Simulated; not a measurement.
# Charge states of Br_F in KMgF₃

Br on an F site (Br_F) in KMgF₃ (Pm3̄m), in a supercell of 80 atoms. The energies are PBE results of an electronic-structure code. Formation energies are given with chemical potentials of the pure elements. For F that is the F-rich limit. Other conditions shift all charge states alike, by an amount that depends on the compounds of Br too. The solid line is the lowest formation energy, dotted lines continue each charge state, and the slope is the charge.

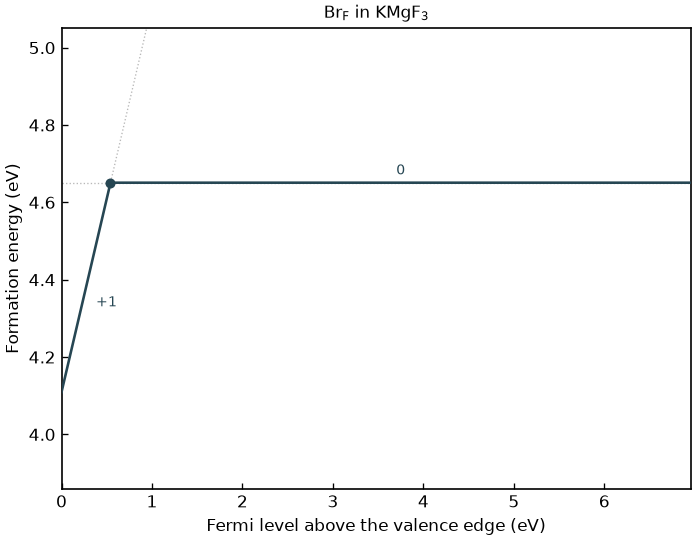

## Questions

1. Which charge state is the lowest with the Fermi level 1.4 eV above the valence edge, and what does the defect cost there?
2. Where is the level ε(+1/0)?
3. Does it act as a donor or an acceptor when the Fermi level is in the middle of the gap?

## Answers

1. 0, at 4.65 eV.
2. 0.54 eV above the valence edge, which is 6.42 eV below the conduction edge.
3. Neither: it is neutral there.

Charge states from +1 to −1 were run. In charge state −1 carriers would sit in a band of the host, so it is left out. Charged states carry corrections for the periodic images and the potential's zero, of up to 0.41 eV. The gap of 6.96 eV is that of PBE, which is as a rule too small; with a hybrid functional levels can move by an eV or more too. The chemical potential of Br is that of the pure element; where a compound with the host's elements holds it more firmly, the true limit is lower, which raises all these energies alike and leaves the levels alone.

Unless a measurement is named, the values are calculated.

Wall times in the study that this comes from, which may hold more runs than are used here, all on 4 threads of Arm Neoverse V2, shared host:

| run | level | formula | atoms | charge | k-mesh | cutoff | wall time |
| --- | --- | --- | --- | --- | --- | --- | --- |
| cell relaxation | PBE | KMgF3 | 5 | 0 | 7×7×7 | 420 eV | 3.8 s |
| DFPT phonons | PBE | KMgF3 | 5 | 0 | 6×6×6 | 420 eV | 23 s |
| relaxation of atoms | PBE, spin-polarised | K16Mg16BrF47 | 80 | -1 | 1×1×1 | 420 eV | 94 s |
| relaxation of atoms | PBE | K16Mg16BrF47 | 80 | 0 | 1×1×1 | 420 eV | 45 s |
| relaxation of atoms | PBE, spin-polarised | K16Mg16BrF47 | 80 | +1 | 1×1×1 | 420 eV | 3.3 min |
| SCF | PBE | KMgF3 | 10 | 0 | 2×2×2 | 420 eV | 0.56 s |
| SCF and fields at the nuclei, from a saved state | PBE, spin-polarised | K16Mg16BrF47 | 80 | -1 | 1×1×1 | 420 eV | 25 s |
| SCF, from a saved state | PBE | K16Mg16BrF47 | 80 | 0 | 1×1×1 | 420 eV | 14 s |
| SCF and fields at the nuclei, from a saved state | PBE, spin-polarised | K16Mg16BrF47 | 80 | +1 | 1×1×1 | 420 eV | 23 s |
| SCF and bands | PBE | KMgF3 | 10 | 0 | 2×2×2 | 420 eV | 3 s |
| place-levels (post-processing) | PBE | K16Mg16BrF47 | 80 | 0 | – | – | 0.18 s |

Each time is that of one step. Some steps read the files of earlier runs, which need not all be listed here.
